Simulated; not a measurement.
# Nd2AlSe3: from a guess to a relaxed structure, part 2 of 3

The task: take a trial cell of Nd2AlSe3 to zero force and stress.

DFT PBE, scalar-relativistic, plane waves, PAW; 4f electrons in the core of a trivalent norm-conserving potential. Earlier steps stand in the parts before.

### 3 A loose first relaxation

input.yaml reads:

```yaml
crystal:
  lattice:
    - [6.68788505, 0.0, 0.0]
    - [-3.34394253, 5.79187835, 0.0]
    - [0.0, 0.0, 3.92523984]
  atoms:
    - { symbol: Nd, position: [0.66666667, 0.33333333, 0.5] }
    - { symbol: Nd, position: [0.33333333, 0.66666667, 0.5] }
    - { symbol: Al, position: [0.0, 0.0, 0.5] }
    - { symbol: Se, position: [0.0, 0.5, 0.0] }
    - { symbol: Se, position: [0.5, 0.5, 0.0] }
    - { symbol: Se, position: [0.5, 0.0, 0.0] }
basis:
  ecutwfc: 660
kpoints:
  mp_grid: { grid: [3, 3, 4] }
hamiltonian:
  xc: pbe
  pseudopotentials:
    kind: paw
    paw: { Nd: "pseudopotentials/pbe/nc/lanthanide_3plus/Nd.nc.paw" }
scf:
  occupations: { method: gaussian, width: 0.1 }
  lower_state_search: "off"
output:
  forces: true
  stress: true
  eigenvalues: true
relax:
  adjacent_minimum: "off"
  f_tol: 0.04
  max_steps: 70
  cell: { stress_tol: 0.4 }
```

On the command line:

```
$ dft run input.yaml --threads 1 --pin off --max-ram 2560MiB --backend cpu --events-out ev --progress --plain --runs-dir out
```

Standard output:

```text
Warning: RAYON_NUM_THREADS=1 ignored (pool sized by the plan → 1); use --threads N
Nd: read from a norm-conserving record beside PAW files; such a site has no one-centre terms, and under a hybrid no exact exchange with its core (scaled_semilocal), whatever hamiltonian.pseudopotentials.frozen_core_exchange says
Engine: dft, x86_64-unknown-linux-gnu
Pseudopotentials: kind: paw
Pseudopotential: Nd, nc, valence charge 11, recommended cutoff 653.07327 eV (normal), <dir>
Pseudopotential: Al, paw, valence charge 3, recommended cutoff 420 eV (normal), Al.paw
Pseudopotential: Se, paw, valence charge 16, recommended cutoff 420 eV (normal), Se.paw
Functional definition: PBE
  parameter kappa = 0.804
  parameter beta = 0.06672455060314922
  exchange = pbe_x(kappa = kappa, mu = beta*pi^2/3)
  correlation = pbe_c(beta = beta)
Crystal: 6 atoms, lattice volume = 152.046 Å³
Basis set: ecut = 660 eV, 5879 PW (Γ), exchange–correlation on 120×120×72 points (8 copies of the dense FFT grid, shifted against one another)
Bands: 44, of which v1, the nominal top of the filled ones, is band 37 counted from 1 (36 counted from 0)
Symmetry: 24 space group operations
Space group: P6/mmm (ITA 191), of the structure as read, at distance tolerance 5.3e-5 Å
k-points: 9 of 36
Non-local potential: Nd, projectors of the file, l = 0: 2, l = 1: 2, l = 2: 2, l = 3: 1
Non-local potential: Al, projectors of the file, l = 0: 2, l = 1: 2, l = 2: 1
Non-local potential: Se, projectors of the file, l = 0: 2, l = 1: 2, l = 2: 3, l = 3: 1
PAW form: soft (Blöchl's): semilocal exchange-correlation on the pseudo side does not see the compensation charge
PAW one-centre angular grid: Al, 110 points (default); XC on 64 Gauss nodes
PAW one-centre angular grid: Se, 590 points (default); XC on 64 Gauss nodes
Initial density: superposition of atomic densities (chi_scale 0.1, normalization cell, long waves kept (reshape's long-wave potential 0.00 eV rms))
Initial wavefunctions: pseudopotential atomic-orbital guess
Functional: x = pbe(κ = 0.804, μ = 0.2195149727645171), c = pbe(β = 0.06672455060314922)
SCF iter   1: F=—  HF=-19033.024369 eV  |F-HF|=—  |Δ(HF+E_count)|=         —  Δρ=4.81e-2  dr2=9.16e0  ethr=3.10e-3  ⟨swp⟩=5.9  Hψ=1471  notcnv=0
preconditioner: auto → Resta (q_TF=auto, 2.414 Å⁻¹)  ε∞=5.7  [insulator: Δε(μ)=0.107 eV  Ē_g=7.243 eV  σ=0.100 eV  W_gap=0.55  n_scr=32 (ndim 8)  ℏωp=15.6 eV  f_vac=0.000  D(μ)=0.97/eV (n_scr^D=0)  ε∞_Penn≈5.7]
SCF iter   2: F=—  HF=-19030.677040 eV  |F-HF|=—  |Δ(HF+E_count)|=    2.35e0  Δρ=2.14e-2  dr2=1.86e0  ethr=3.10e-3  ⟨swp⟩=3.0  Hψ=677  notcnv=0  defer=17
SCF iter   3: F=—  HF=-19030.033209 eV  |F-HF|=—  |Δ(HF+E_count)|=   6.44e-1  Δρ=6.41e-3  dr2=1.28e-1  ethr=2.54e-3  ⟨swp⟩=3.7  Hψ=642  notcnv=0  defer=16
SCF iter   4: F=—  HF=-19029.985769 eV  |F-HF|=—  |Δ(HF+E_count)|=   4.74e-2  Δρ=1.71e-3  dr2=9.27e-3  ethr=1.76e-4  ⟨swp⟩=3.0  Hψ=861  notcnv=0  defer=13
SCF iter   5: F=—  HF=-19029.984747 eV  |F-HF|=—  |Δ(HF+E_count)|=   1.02e-3  Δρ=7.27e-4  dr2=1.21e-3  ethr=1.27e-5  ⟨swp⟩=2.0  Hψ=505  notcnv=0  defer=13
SCF iter   6: F=—  HF=-19029.985060 eV  |F-HF|=—  |Δ(HF+E_count)|=   3.14e-4  Δρ=1.60e-4  dr2=5.76e-5  ethr=1.66e-6  ⟨swp⟩=2.1  Hψ=495  notcnv=0  defer=13
SCF iter   7: F=—  HF=-19029.984972 eV  |F-HF|=—  |Δ(HF+E_count)|=   8.88e-5  Δρ=3.75e-5  dr2=3.23e-6  ethr=7.90e-8  ⟨swp⟩=2.1  Hψ=733  notcnv=0  defer=13
SCF iter   8: F=—  HF=-19029.984973 eV  |F-HF|=—  |Δ(HF+E_count)|=   9.79e-7  Δρ=9.80e-6  dr2=2.33e-7  ethr=4.42e-9  ⟨swp⟩=2.0  Hψ=484  notcnv=0  defer=13
SCF iter   9: F=-19029.984973 eV  HF=-19029.984973 eV  |F-HF|=1.37e-9  |Δ(HF+E_count)|=   1.11e-7  Δρ=1.87e-6  dr2=9.27e-9  ethr=1.37e-10  ⟨swp⟩=12.8  Hψ=1892  notcnv=0
SCF 1 converged in 9 iterations: F = -19029.984973 eV  dr2 = 9.27e-9
relax step   1: F+E_penalty+E_count = -19029.98497277 eV  Δ(F+E_penalty+E_count) = +0.000e0 eV  max|allowed force component| = 2.274e-17 eV/Å  Δτ_max = 0.0000 Å  P = +14.702 GPa  Ω = 152.046 Å³  (9 SCF iters, dr2 threshold 1.00e-7 eV, accepted)
Crystal: 6 atoms, lattice volume = 174.229 Å³
Basis set: ecut = 660 eV, 6695 PW (Γ), exchange–correlation on 120×120×72 points (8 copies of the dense FFT grid, shifted against one another)
Initial density: handed on by an earlier stage of this run
Initial wavefunctions: those handed on with the density
iter 1 solved again at ethr=5.26e-4 eV; its pass at ethr=3.10e-3 eV (dr2=3.84e-1 eV) is discarded
SCF iter   1: F=—  HF=-19031.321503 eV  |F-HF|=—  |Δ(HF+E_count)|=         —  Δρ=7.85e-3  dr2=3.89e-1  ethr=5.26e-4  ⟨swp⟩=1.4  Hψ=2059  notcnv=0
preconditioner: auto → LDOS  [insulator: Δε(μ)=0.270 eV  Ē_g=7.291 eV  σ=0.100 eV  W_gap=0.59  n_scr=32 (ndim 8)  ℏωp=14.6 eV  f_vac=0.012  D(μ)=2.46/eV (n_scr^D=8)  ε∞_Penn≈5.0  β→1.0]
SCF iter   2: F=—  HF=-19031.216303 eV  |F-HF|=—  |Δ(HF+E_count)|=   1.05e-1  Δρ=5.82e-3  dr2=1.12e-1  ethr=5.26e-4  ⟨swp⟩=3.0  Hψ=694  notcnv=0  defer=2
preconditioner: auto → Resta (q_TF=auto, 2.360 Å⁻¹)  ε∞=5.2  [insulator: Δε(μ)=0.507 eV  Ē_g=7.101 eV  σ=0.100 eV  W_gap=0.83  n_scr=32 (ndim 8)  ℏωp=14.6 eV  f_vac=0.006  D(μ)=2.53/eV (n_scr^D=8)  ε∞_Penn≈5.2  β→0.5]
SCF iter   3: F=—  HF=-19031.189259 eV  |F-HF|=—  |Δ(HF+E_count)|=   2.70e-2  Δρ=1.11e-3  dr2=8.25e-3  ethr=1.53e-4  ⟨swp⟩=2.0  Hψ=617  notcnv=0  defer=11
SCF iter   4: F=—  HF=-19031.186840 eV  |F-HF|=—  |Δ(HF+E_count)|=   2.42e-3  Δρ=5.17e-4  dr2=9.69e-4  ethr=1.13e-5  ⟨swp⟩=2.0  Hψ=719  notcnv=0  defer=11
SCF iter   5: F=—  HF=-19031.186584 eV  |F-HF|=—  |Δ(HF+E_count)|=   2.55e-4  Δρ=2.05e-4  dr2=8.67e-5  ethr=1.33e-6  ⟨swp⟩=2.0  Hψ=709  notcnv=0  defer=11
SCF iter   6: F=—  HF=-19031.186505 eV  |F-HF|=—  |Δ(HF+E_count)|=   7.95e-5  Δρ=5.14e-5  dr2=4.44e-6  ethr=1.19e-7  ⟨swp⟩=2.0  Hψ=484  notcnv=0  defer=11
SCF iter   7: F=-19031.186507 eV  HF=-19031.186506 eV  |F-HF|=2.21e-7  |Δ(HF+E_count)|=   1.49e-6  Δρ=1.22e-5  dr2=5.02e-7  ethr=8.22e-10  ⟨swp⟩=10.6  Hψ=1772  notcnv=0
SCF 2 converged in 7 iterations: F = -19031.186507 eV  dr2 = 5.02e-7
relax step   2: F+E_penalty+E_count = -19031.18650652 eV  Δ(F+E_penalty+E_count) = -1.202e0 eV  max|allowed force component| = 1.484e-17 eV/Å  Δτ_max = 0.0000 Å  P = +3.569 GPa  Ω = 174.229 Å³  energy of the carried Pulay correction = -3.144e-4 eV  (7 SCF iters, dr2 threshold 6.00e-7 eV, accepted)
Crystal: 6 atoms, lattice volume = 185.332 Å³
Basis set: ecut = 660 eV, 7181 PW (Γ), exchange–correlation on 120×120×72 points (8 copies of the dense FFT grid, shifted against one another)
iter 1 solved again at ethr=2.59e-4 eV; its pass at ethr=3.10e-3 eV (dr2=1.89e-1 eV) is discarded
SCF iter   1: F=—  HF=-19031.604867 eV  |F-HF|=—  |Δ(HF+E_count)|=         —  Δρ=5.89e-3  dr2=1.89e-1  ethr=2.59e-4  ⟨swp⟩=1.1  Hψ=2256  notcnv=0
preconditioner: auto → Kerker (q_TF=auto, 2.336 Å⁻¹)  [metal: Δε(μ)=0.091 eV  Ē_g=7.195 eV  σ=0.100 eV  W_gap=0.45  n_scr=44 (ndim 8)  ℏωp=14.2 eV  f_vac=0.006  D(μ)=3.62/eV (n_scr^D=26)]
SCF iter   2: F=—  HF=-19031.576691 eV  |F-HF|=—  |Δ(HF+E_count)|=   2.82e-2  Δρ=3.26e-3  dr2=7.11e-2  ethr=2.59e-4  ⟨swp⟩=1.0  Hψ=396  notcnv=0
SCF iter   3: F=—  HF=-19031.562334 eV  |F-HF|=—  |Δ(HF+E_count)|=   1.44e-2  Δρ=6.86e-4  dr2=3.27e-3  ethr=9.74e-5  ⟨swp⟩=2.0  Hψ=516  notcnv=0
SCF iter   4: F=—  HF=-19031.562002 eV  |F-HF|=—  |Δ(HF+E_count)|=   3.32e-4  Δρ=4.39e-4  dr2=1.27e-3  ethr=4.48e-6  ⟨swp⟩=2.0  Hψ=687  notcnv=0
SCF iter   5: F=—  HF=-19031.561951 eV  |F-HF|=—  |Δ(HF+E_count)|=   5.10e-5  Δρ=2.12e-4  dr2=1.70e-4  ethr=1.75e-6  ⟨swp⟩=2.0  Hψ=514  notcnv=0
SCF iter   6: F=—  HF=-19031.561852 eV  |F-HF|=—  |Δ(HF+E_count)|=   9.88e-5  Δρ=8.76e-5  dr2=2.71e-5  ethr=2.33e-7  ⟨swp⟩=2.0  Hψ=517  notcnv=0
SCF iter   7: F=—  HF=-19031.561850 eV  |F-HF|=—  |Δ(HF+E_count)|=   2.67e-6  Δρ=1.95e-5  dr2=1.40e-6  ethr=3.71e-8  ⟨swp⟩=2.2  Hψ=591  notcnv=0
SCF iter   8: F=-19031.561850 eV  HF=-19031.561850 eV  |F-HF|=4.03e-8  |Δ(HF+E_count)|=   1.85e-7  Δρ=5.66e-6  dr2=7.77e-8  ethr=8.22e-10  ⟨swp⟩=8.2  Hψ=1637  notcnv=0
SCF 3 converged in 8 iterations: F = -19031.561850 eV  dr2 = 7.77e-8
relax step   3: F+E_penalty+E_count = -19031.56185003 eV  Δ(F+E_penalty+E_count) = -3.753e-1 eV  max|allowed force component| = 1.879e-18 eV/Å  Δτ_max = 0.0000 Å  P = +1.358 GPa  Ω = 185.332 Å³  energy of the carried Pulay correction = -4.703e-4 eV  (8 SCF iters, dr2 threshold 6.00e-7 eV, accepted)
[... 13 lines left out ...]
relax step   4: F+E_penalty+E_count = -19031.65715760 eV  Δ(F+E_penalty+E_count) = -9.531e-2 eV  max|allowed force component| = 3.469e-18 eV/Å  Δτ_max = 0.0000 Å  P = +0.229 GPa  Ω = 192.209 Å³  energy of the carried Pulay correction = -5.627e-4 eV  (8 SCF iters, dr2 threshold 6.00e-7 eV, accepted)
[... 13 lines left out ...]
relax step   5: F+E_penalty+E_count = -19031.66826544 eV  Δ(F+E_penalty+E_count) = -1.111e-2 eV  max|allowed force component| = 9.252e-18 eV/Å  Δτ_max = 0.0000 Å  P = -0.048 GPa  Ω = 195.156 Å³  energy of the carried Pulay correction = -6.035e-4 eV  (7 SCF iters, dr2 threshold 6.00e-7 eV, accepted)
Basis set: ecut = 660 eV, 7451 PW (Γ), exchange–correlation on 144×144×72 points (8 copies of the dense FFT grid, shifted against one another)
Initial wavefunctions: pseudopotential atomic-orbital guess (no wavefunctions were taken with the density)
iter 1 solved again at ethr=1.65e-7 eV; its pass at ethr=3.10e-3 eV (dr2=1.21e-4 eV) is discarded
SCF iter   1: F=—  HF=-19031.679972 eV  |F-HF|=—  |Δ(HF+E_count)|=         —  Δρ=5.66e-4  dr2=3.28e-5  ethr=1.65e-7  ⟨swp⟩=4.0  Hψ=2512  notcnv=0
preconditioner: auto → Kerker (q_TF=auto, 2.316 Å⁻¹)  [metal: Δε(μ)=0.101 eV  Ē_g=7.036 eV  σ=0.100 eV  W_gap=0.49  n_scr=32 (ndim 8)  ℏωp=13.8 eV  f_vac=0.000  D(μ)=2.44/eV (n_scr^D=6)]
SCF iter   2: F=—  HF=-19031.682512 eV  |F-HF|=—  |Δ(HF+E_count)|=   2.54e-3  Δρ=2.91e-4  dr2=9.00e-6  ethr=4.49e-8  ⟨swp⟩=2.0  Hψ=515  notcnv=0
SCF iter   3: F=—  HF=-19031.683382 eV  |F-HF|=—  |Δ(HF+E_count)|=   8.70e-4  Δρ=6.66e-6  dr2=1.94e-8  ethr=1.23e-8  ⟨swp⟩=2.0  Hψ=589  notcnv=0
SCF iter   4: F=—  HF=-19031.683358 eV  |F-HF|=—  |Δ(HF+E_count)|=   2.32e-5  Δρ=1.94e-6  dr2=3.70e-9  ethr=5.26e-12  ⟨swp⟩=7.0  Hψ=1777  notcnv=0
SCF iter   5: F=-19031.683358 eV  HF=-19031.683358 eV  |F-HF|=3.50e-9  |Δ(HF+E_count)|=   1.01e-8  Δρ=6.90e-7  dr2=8.73e-10  ethr=5.07e-12  ⟨swp⟩=2.8  Hψ=1371  notcnv=0
SCF 6 converged in 5 iterations: F = -19031.683358 eV  dr2 = 8.73e-10
relax step   6: F+E_penalty+E_count = -19031.68335844 eV  Δ(F+E_penalty+E_count) = -1.509e-2 eV  max|allowed force component| = 9.059e-18 eV/Å  Δτ_max = 0.0000 Å  P = +0.095 GPa  Ω = 195.156 Å³  stress off target by 1.61e-1 GPa  SCF on the basis re-selected at this cell (its energy is not comparable with the rows above)  (5 SCF iters)
basis re-selected at this cell: Δ(F+E_penalty+E_count) = -1.509e-2 eV, ΔP = +0.144 GPa vs the last step (what re-selecting the basis moved, of the pressure what is left beyond the Pulay correction that the steps carried, after the strain that the cell walked since its last selection, with what the two solves' SCF thresholds leave and, on support functions, any second-order correction that the steps lacked; it is no measure of the basis error at this ecutwfc). The dense FFT grid was sized anew with the basis: this SCF ran on 72×72×36 points, the steps before it on 60×60×36, so part of this shift can come from that change (see relax.cell in the input reference). This SCF's stress stands 1.61e-1 GPa from its target on what of the cell is left free (relax.cell.stress_tol is 4.00e-1 GPa) and its largest allowed force component is 9.06e-18 eV/Å (relax.f_tol is 4.00e-2 eV/Å): within both
SCF converged after 5 iterations
Free energy (F): -19031.683358 eV
Harris-Foulkes:  -19031.683358 eV  (|F-HF|=3.50e-9)
Internal energy: -19031.671172 eV  (E = F + TS)
E sigma→0 (E₀):  -19031.677265 eV
Entropy (-TS):   -0.012186 eV (-2.031 meV/atom)
Fermi energy:    7.341212 eV
--- Per-component energies (eV) ---
  E_band       = -1419.382393
  E_kinetic    = 853.564979
  E_local      = -11059.975130  (includes V_loc(G=0)·N_el)
  E_nonlocal   = -1672.730482
  E_hartree    = 5242.334960
  E_xc         = -859.866778
  E_vxc        = -680.992373  (∫ρ·V_xc dr)
  E_paw        = -6199.536629  (= ΣΔE_a)
  E_vpaw       = 656.081200  (= ΣTr[D̂ρ^β])
  E_aug_tail   = -0.000188  (compensation charges beyond the density's cutoff)
  E_ewald      = -5335.461904
  E_smearing   = -0.012186  (= −TS)
  E_closure    = -0.000000  (closes the sum)
  Σ components = -19031.683358   (vs F -19031.683358, Δ=0.00e0)
--- Forces (eV/Å), atoms counted from 1 ---
  atom   1  Nd    -0.00000000     0.00000000     0.00000000
  atom   2  Nd     0.00000000    -0.00000000     0.00000000
  atom   3  Al     0.00000000     0.00000000     0.00000000
  atom   4  Se    -0.00000000     0.00000000     0.00000000
  atom   5  Se     0.00000000     0.00000000     0.00000000
  atom   6  Se     0.00000000     0.00000000     0.00000000
  max |Σ_I F_I| component: 2.31e-18 eV/Å
--- Stress (GPa, compression-positive) ---
        0.062558       0.000000       0.000000
        0.000000       0.062558       0.000000
        0.000000       0.000000       0.160950
  P = ⅓ Tr σ = 0.0954 GPa (0.954 kbar)
--- Band table (eV; the first three rows and the last of 9) ---
  k-point 0: bands = ["-40.1354", "-40.1351", "-40.1351", "-40.1259", "-40.1255", "-40.1255", "-40.1152", "-40.1152", "-40.1151", "-40.1119", "-40.1116", "-40.1116", "-40.1114", "-40.1114", "-40.1109", "-31.2468", "-31.2398", "-12.5708", "-12.5708", "-12.3927", "-12.3927", "-12.1579", "-12.1211", "-5.9690", "-5.0992", "-5.0992", "1.9870", "2.5031", "3.6803", "3.6803", "4.7144", "4.7144", "5.3293", "5.3293", "5.8979", "5.9046", "6.6069", "8.6645", "8.6645", "8.8956", "8.8956", "9.3918", "9.3918", "9.4596"]
  k-point 1: bands = ["-40.1356", "-40.1352", "-40.1352", "-40.1257", "-40.1253", "-40.1253", "-40.1152", "-40.1152", "-40.1152", "-40.1118", "-40.1116", "-40.1116", "-40.1114", "-40.1114", "-40.1109", "-31.2335", "-31.2259", "-12.4971", "-12.4971", "-12.4608", "-12.3612", "-12.3562", "-12.3562", "-5.4796", "-5.2215", "-5.2215", "2.8024", "2.9928", "3.6143", "3.6143", "4.0239", "4.0239", "4.1505", "4.9106", "4.9106", "6.1241", "8.3520", "8.5371", "8.5371", "8.7192", "9.6452", "9.6452", "10.0457", "10.2189"]
  k-point 2: bands = ["-40.1359", "-40.1353", "-40.1353", "-40.1254", "-40.1250", "-40.1250", "-40.1153", "-40.1153", "-40.1152", "-40.1117", "-40.1115", "-40.1115", "-40.1113", "-40.1113", "-40.1109", "-31.2200", "-31.2120", "-12.7337", "-12.5869", "-12.4205", "-12.4205", "-12.3191", "-12.3191", "-5.3527", "-5.3527", "-4.9673", "2.3395", "3.1666", "3.1666", "3.5918", "3.5918", "4.1839", "4.1996", "5.5498", "5.5498", "6.3744", "6.8004", "7.3639", "7.3639", "9.5768", "9.5768", "10.3183", "10.3183", "10.4910"]
  k-point 8: bands = ["-40.1356", "-40.1356", "-40.1353", "-40.1252", "-40.1252", "-40.1250", "-40.1153", "-40.1153", "-40.1153", "-40.1116", "-40.1116", "-40.1115", "-40.1114", "-40.1111", "-40.1111", "-31.2160", "-31.2160", "-12.6616", "-12.6616", "-12.4266", "-12.3702", "-12.3702", "-12.3129", "-5.3575", "-5.1609", "-5.1609", "3.0393", "3.0393", "3.4726", "3.6534", "3.7540", "3.7540", "3.7689", "4.4179", "5.6559", "5.6559", "7.4089", "8.0076", "8.0076", "9.3201", "9.8008", "10.3835", "10.3835", "11.0351"]
--- Relaxed structure (5 steps of the walk, 5 accepted, 1 SCFs on fresh bases) ---
  F+E_penalty+E_count = -19031.68335844 eV   max|allowed force component| = 9.059e-18 eV/Å   (the final SCF, on the basis selected at the relaxed cell)
  cell:  # Å, volume = 195.1559 Å³
    - [7.668937200019864, 3.310211809856377e-9, 0.0]
    - [-3.8344686028766595, 6.6414944335896, 0.0]
    - [0.0, 0.0, 3.8316038018165246]
  atoms:
    - { symbol: Nd, position: [0.6666666666666666, 0.3333333333333333, 0.49999999999999994] }
    - { symbol: Nd, position: [0.3333333333333333, 0.6666666666666666, 0.49999999999999994] }
    - { symbol: Al, position: [4.169049888873095e-35, -3.5557827353178453e-35, 0.49999999999999994] }
    - { symbol: Se, position: [5.551115123125783e-17, 0.49999999999999994, 0.0] }
    - { symbol: Se, position: [0.5, 0.4999999999999999, 0.0] }
    - { symbol: Se, position: [0.5, -5.169878828456423e-26, 0.0] }
```

Wall time 2 min (1 thread of Intel Xeon at 2.50GHz (Skylake/Cascade Lake), shared host); peak memory 0.6 GiB.

Step by step:

```
step  E - E(step 1) (eV/cell)  largest force component (eV/Å)  pressure (GPa)  volume (Å³)
   1                   0.0000                          0.0000           14.70       152.05
   2                  -1.2015                          0.0000            3.57       174.23
   3                  -1.5769                          0.0000            1.36       185.33
   4                  -1.6722                          0.0000            0.23       192.21
   5                  -1.6833                          0.0000           -0.05       195.16
   6                  -1.6984                          0.0000            0.10       195.16
```

Step 1 is the start. Step 6 repeats the geometry before it on a plane-wave basis chosen anew for that cell, so its energy need not be comparable with the rows above.

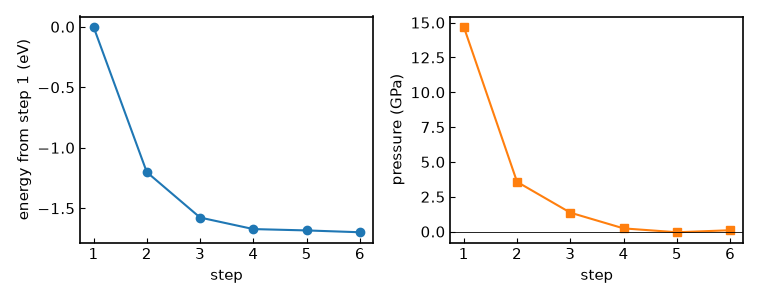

Energy and pressure along the relaxation.

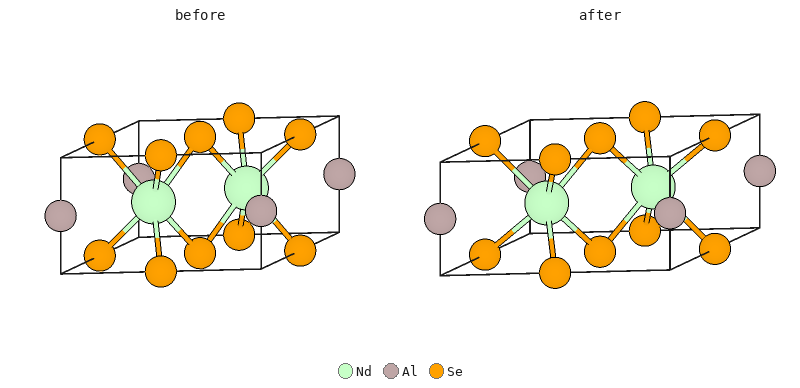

Before and after, at one scale.

|  | before | after | change |
| --- | --- | --- | --- |
| a (Å) | 6.688 | 7.669 | +14.7 % |
| b (Å) | 6.688 | 7.669 | +14.7 % |
| c (Å) | 3.925 | 3.832 | -2.4 % |
| volume (Å³/atom) | 25.34 | 32.53 | +28.4 % |
| shortest distance (Å) | 2.753 | 2.928 | +6.3 % |
| space group (0.01 Å) | P6/mmm | P6/mmm | same |

The run keeps the 24 symmetry operations of the start, so it could not have lowered the symmetry.

(Continued in part 3 of 3.)
